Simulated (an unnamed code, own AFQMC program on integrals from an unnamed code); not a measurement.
# Ge₂ (triplet): AFQMC on the coupled-cluster ladder at distance Ge1–Ge2 = 2.913 Å, cc-pVDZ, part 2 of 2

unnamed code, Gaussian basis, and an in-house AFQMC program on its integrals; all values are calculated; cc-pVDZ, frozen cores. Earlier steps stand in the parts before.

### Step 8. CCSD(T) on UHF

Input file in.yaml:

```yaml
crystal:
  periodic: [false, false, false]
  atoms:
    - {symbol: Ge, position_ang: [0.000000, 0.000000, 0.000000]}
    - {symbol: Ge, position_ang: [0.000000, 0.000000, 2.913000]}
basis:
  gaussian: {orbitals: cc-pVDZ}
magnetization: {spin_polarized: true, initial_magnetization: 2}
correlation: {method: ccsd_t, electrons: outside_noble_gas, hamiltonian_folder: ham}
```

On the command line:

```bash
$ dft run in.yaml --threads 1 --pin off --events-out ev --progress --plain --max-ram 1382MiB
```

The program printed, cut to the lines that bear on the results:

```text
Functional definition: HF
  name "HF"
  cite "Fock, Z. Phys. 61, 126 (1930) doi:10.1007/BF01340294"
  parent pbe
[...]
658 factors; integrals over basis functions are off by at most 1.1e-3 eV
[...]
mean field -112943.57098729 eV, -4150.5996778808 hartree, gradient 3.3e-6 eV, S^2 2.928335; 52 other end points of the search recorded, 0 dependent functions left out
determinant -112943.57098729 eV, -4150.5996778808 hartree, with singles and doubles -112947.15523413 eV, -4150.7313965228 hartree
determinant -112943.53770165 eV, -4150.5984546561 hartree, with singles and doubles -112947.50311169 eV, -4150.7441807874 hartree
determinant -112943.52483015 eV, -4150.5979816371 hartree, with singles and doubles -112947.54163933 eV, -4150.7455966518 hartree
determinant -112943.39902991 eV, -4150.5933585638 hartree, with singles and doubles -112947.20811553 eV, -4150.7333398784 hartree
[...]
determinant -112943.39902991 eV, -4150.5933585638 hartree, with singles and doubles -112947.16843758 eV, -4150.7318817407 hartree
determinant -112943.13135533 eV, -4150.5835217045 hartree, with singles and doubles -112947.55708822 eV, -4150.7461643883 hartree
determinant -112943.13122571 eV, -4150.5835169407 hartree, with singles and doubles -112947.55722022 eV, -4150.7461692391 hartree
28 core orbitals not correlated: weight in the atoms' cores, before any rotation towards them, 1.000 or more for the frozen orbitals, at most 0.000 for the correlated occupied ones
reference -112943.13122571 eV, -4150.5835169407 hartree; 5, 3 occupied and 21, 23 virtual orbitals, 658 factors
second order -3.72532221 eV of doubles, -0.00000000 eV of singles
cycle   1  -4.14617281 eV  change   -5.1e-1 eV  update   8.6e-2
[...]
cycle  10  -4.42599444 eV  change   -7.9e-6 eV  update   4.9e-6
perturbative correction -0.28382381 eV, -0.0104303327 hartree
WARN: these amplitudes may be one of several solutions (largest doubles amplitude 0.16, level shift 0.36 eV)
Total energy: -112947.84104396 eV, -4150.7565995693 hartree
```

Wall time 2.1 min (1 thread of Intel Xeon Platinum 8259CL at 2.50GHz (Skylake/Cascade Lake), shared host).

From the report: ⟨S²⟩ of the determinant 2.009 (pure triplet: 2.00); correlation -4.7098 eV; T1 0.021; largest double amplitude 0.16. The report flags that the cluster equations may have other roots.

This run also writes the integrals to the folder ham.

### Step 9. Phaseless AFQMC, CISD trial on UHF

It reads the integrals that the CCSD(T) run on this determinant wrote.

On the command line:

```bash
$ afqmc ham --method phaseless --trial cisd --walkers 70 --populations 1 --least-time 40 --time-step 0.005 --steps-per-block 50 --equilibration-blocks 28 --max-blocks 300 --target-error 0.00034 --factor-cut 1e-05 --start spin_pure --seed 5455 --release-times 0.24,0.51,0.99,1.62,2.4 --release-step 0.03 --release-every 4 --taylor-order 6
```

The program printed:

```text
orbitals 26  electrons 5 3  factors 180 of 658
reference energy -4150.58351694 Eh
CCSD correlation -0.16265193 Eh in 11 cycles, weight of the determinant in the CISD state 0.8375
energy of the start -4150.745994 Eh
 block  time / (1/Eh)  mean weight  energy / Eh
     1     0.250  0.9992  -4150.744171
     2     0.500  1.0002  -4150.744900
     3     0.750  1.0004  -4150.745655
     4     1.000  1.0000  -4150.748660
     5     1.250  1.0003  -4150.748500
     6     1.500  0.9990  -4150.751534
     7     1.750  1.0002  -4150.750803
     8     2.000  1.0005  -4150.751574
     9     2.250  1.0000  -4150.753060
    10     2.500  1.0000  -4150.751889
    17     4.250  0.9998  -4150.755238
    25     6.250  0.9991  -4150.753684
    33     8.250  1.0003  -4150.756025
    41    10.250  0.9995  -4150.757074
    49    12.250  1.0003  -4150.756533
    57    14.250  1.0000  -4150.755618
    65    16.250  1.0005  -4150.751585
    73    18.250  1.0003  -4150.753000
    81    20.250  1.0008  -4150.750568
    89    22.250  0.9983  -4150.756846
    97    24.250  1.0009  -4150.759217
   105    26.250  1.0007  -4150.769346
   113    28.250  1.0015  -4150.771773
   121    30.250  0.9990  -4150.755542
   129    32.250  0.9995  -4150.756102
   137    34.250  0.9995  -4150.754030
   145    36.250  0.9998  -4150.753780
   153    38.250  0.9992  -4150.757252
   161    40.250  0.9995  -4150.756901
   169    42.250  0.9986  -4150.755703
   177    44.250  1.0001  -4150.757021
   185    46.250  0.9997  -4150.750179
   193    48.250  1.0009  -4150.757978
   201    50.250  1.0003  -4150.752360
   209    52.250  0.9999  -4150.764935
   217    54.250  1.0003  -4150.763370
   225    56.250  1.0006  -4150.766652
   233    58.250  1.0003  -4150.753485
   241    60.250  1.0003  -4150.750192
   249    62.250  0.9973  -4150.760071
   257    64.250  1.0006  -4150.759421
   265    66.250  0.9995  -4150.749128
   273    68.250  0.9992  -4150.754656
   281    70.250  1.0004  -4150.751820
   289    72.250  1.0007  -4150.751226
   297    74.250  1.0009  -4150.749574
   305    76.250  1.0012  -4150.754615
   313    78.250  1.0006  -4150.750394
   321    80.250  1.0004  -4150.754945
blocks merged  error / Eh  count
     1  0.000405  300
     2  0.000525  150
     4  0.000639  75
     8  0.000829  37
    16  0.001007  18
    32  0.001185  9
released: time / (1/Eh)  energy / Eh  error  mean overlap
  0.24  -4150.756932  0.000884  1.0009
  0.51  -4150.755833  0.001368  1.0056
  0.99  -4150.757763  0.000729  1.0035
  1.62  -4150.757642  0.000488  1.0034
  2.40  -4150.758379  0.000597  1.0000
energy -4150.756933 +/- 0.001007 Eh
```

Hardware: 1 thread of Intel Xeon Platinum 8259CL at 2.50GHz (Skylake/Cascade Lake), shared host.

Energy -112947.8501 ± 0.0274 eV. Caveats: constraint bias not in the error; error above the target; other roots.

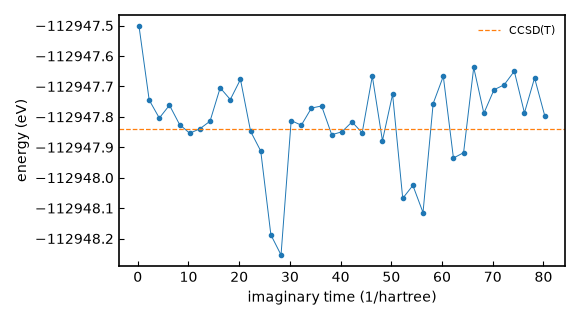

Block energies along the walk.

### Step 10. Phaseless AFQMC, single-determinant trial on UHF

It reads the integrals that the CCSD(T) run on this determinant wrote.

On the command line:

```bash
$ afqmc ham --method phaseless --trial hf --walkers 140 --populations 1 --least-time 40 --time-step 0.005 --steps-per-block 20 --equilibration-blocks 112 --max-blocks 600 --target-error 0.00102 --factor-cut 1e-05 --start spin_pure --seed 7386 --taylor-order 6
```

The program printed:

```text
orbitals 26  electrons 5 3  factors 180 of 658
reference energy -4150.58351694 Eh
CCSD correlation -0.16265193 Eh in 11 cycles, weight of the determinant in the CISD state 0.8375
energy of the start -4150.583614 Eh
 block  time / (1/Eh)  mean weight  energy / Eh
     1     0.100  1.0008  -4150.601606
     2     0.200  1.0006  -4150.615805
     3     0.300  0.9994  -4150.628130
     4     0.400  0.9992  -4150.643184
     5     0.500  1.0010  -4150.651598
     6     0.600  1.0012  -4150.662973
     7     0.700  1.0003  -4150.674981
     8     0.800  1.0003  -4150.691910
     9     0.900  1.0013  -4150.699712
    10     1.000  1.0011  -4150.705032
    18     1.800  0.9999  -4150.729416
    35     3.500  1.0016  -4150.778413
    52     5.200  0.9999  -4150.742219
    69     6.900  1.0006  -4150.738556
    86     8.600  1.0007  -4150.728733
   103    10.300  1.0014  -4150.760746
   120    12.000  0.9996  -4150.735042
   137    13.700  0.9993  -4150.734137
   154    15.400  1.0015  -4150.771511
   171    17.100  0.9997  -4150.741710
   188    18.800  1.0010  -4150.746359
   205    20.500  0.9999  -4150.737205
   222    22.200  1.0011  -4150.756711
   239    23.900  1.0007  -4150.731877
   256    25.600  0.9931  -4150.747539
   273    27.300  1.0012  -4150.733739
   290    29.000  0.9982  -4150.747188
   307    30.700  0.9992  -4150.742690
   324    32.400  1.0005  -4150.746791
   341    34.100  0.9993  -4150.739652
   358    35.800  0.9997  -4150.736859
   375    37.500  0.9997  -4150.741415
   392    39.200  1.0011  -4150.732367
   409    40.900  0.9994  -4150.743809
   426    42.600  1.0004  -4150.745172
   443    44.300  0.9988  -4150.747475
   460    46.000  0.9998  -4150.745606
   477    47.700  1.0006  -4150.741632
   494    49.400  0.9992  -4150.752816
   511    51.100  1.0002  -4150.754794
   528    52.800  1.0009  -4150.749211
   545    54.500  0.9999  -4150.752821
   562    56.200  1.0015  -4150.727741
   579    57.900  0.9996  -4150.730723
   596    59.600  0.9994  -4150.731607
   613    61.300  0.9999  -4150.765931
   630    63.000  1.0005  -4150.747622
   647    64.700  0.9998  -4150.730653
   664    66.400  1.0011  -4150.737617
   681    68.100  0.9937  -4150.721437
   698    69.800  1.0011  -4150.732439
blocks merged  error / Eh  count
     1  0.000485  600
     2  0.000649  300
     4  0.000844  150
     8  0.001025  75
    16  0.001205  37
    32  0.001463  18
    64  0.001704  9
energy -4150.742282 +/- 0.001463 Eh
```

Energy -112947.4514 ± 0.0398 eV. Caveats: constraint bias not in the error; other roots.

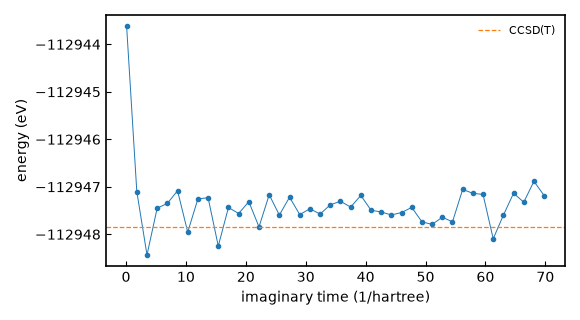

Block energies along the walk.

### Step 11. Free-projection AFQMC, CISD trial on UHF

It reads the integrals that the CCSD(T) run on this determinant wrote.

On the command line:

```bash
$ afqmc ham --method free --trial cisd --walkers 70 --time-step 0.03 --max-blocks 80 --target-error 0.00034 --factor-cut 1e-05 --seed 3233 --times 0,0.3,0.6,1.2,1.8,2.4,3.6,4.8,6 --taylor-order 8
```

The program printed:

```text
orbitals 26  electrons 5 3  factors 180 of 658
reference energy -4150.58351694 Eh
CCSD correlation -0.16265193 Eh in 11 cycles, weight of the determinant in the CISD state 0.8375
repeat  energy at the last time / Eh  error
    10  -4150.760477  0.001848
    20  -4150.762273  0.001619
    30  -4150.761224  0.001236
    40  -4150.760329  0.000945
    50  -4150.760420  0.000854
    60  -4150.760480  0.000738
    70  -4150.760415  0.000642
    80  -4150.760114  0.000596
time / (1/Eh)  energy / Eh  error  mean overlap
  0.00  -4150.746224  0.000107  1.1952
  0.30  -4150.750556  0.000133  1.1934
  0.60  -4150.753040  0.000163  1.1943
  1.20  -4150.755844  0.000215  1.1959
  1.80  -4150.757246  0.000243  1.2018
  2.40  -4150.757793  0.000304  1.2274
  3.60  -4150.759520  0.000451  1.2290
  4.80  -4150.760423  0.000475  1.2439
  6.00  -4150.760114  0.000596  1.2701
energy -4150.760114 +/- 0.000596 Eh
```

Energy -112947.9367 ± 0.0162 eV. Caveats: remainder of the start not in the error; error above the target; other roots.

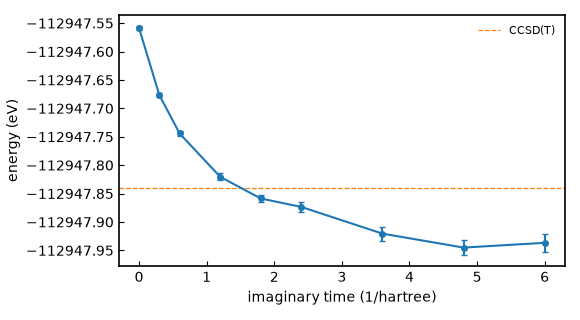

Energy against projection time, with error bars.

### Step 12. All levels side by side

On the UHF determinant, counted from CCSD(T) (a yardstick, not exact):

| level | energy (eV) | from CCSD(T) (meV) | statistical error (meV) |
| --- | --- | --- | --- |
| HF | -112943.1312 | +4709.8 |  |
| MP2 | -112946.8565 | +984.5 |  |
| CCSD | -112947.5572 | +283.8 |  |
| CCSD(T) | -112947.8410 | 0.0 |  |
| Phaseless AFQMC, CISD trial, step 0.005, 70 walkers | -112947.8501 | -9.1 | 27.4 |
| Phaseless AFQMC, single-determinant trial, step 0.005, 140 walkers | -112947.4514 | +389.6 | 39.8 |
| Free-projection AFQMC, CISD trial, step 0.03, 70 walkers | -112947.9367 | -95.6 | 16.2 |

The functionals' totals stand on their own zeros and serve differences with other points: PBE -113015.336 eV; r2SCAN -113031.398 eV; PBE0 -113017.813 eV; B3LYP -113034.794 eV; wB97M-V -113025.683 eV; B2PLYP -113009.429 eV.

### Step 13. Outcome

What follows sums up all 2 parts.

| quantity | value |
| --- | --- |
| Phaseless AFQMC, CISD trial on UHF from CCSD(T) | -9.1 ± 27.4 meV |
| Phaseless AFQMC, single-determinant trial on UHF from CCSD(T) | +389.6 ± 39.8 meV |
| Free-projection AFQMC, CISD trial on UHF from CCSD(T) | -95.6 ± 16.2 meV |

**Reading.** On UHF the phaseless walk with the CISD trial lies -9.1 meV from CCSD(T), within three error bars. A single-determinant trial moves the result by +398.7 meV. Free projection has no constraint; at the last time it gives -95.6 ± 16.2 meV, and from a start that isn't spin pure other spins can mix in. Error bars are statistical and leave out the constraint, the time step and what remains of the start.
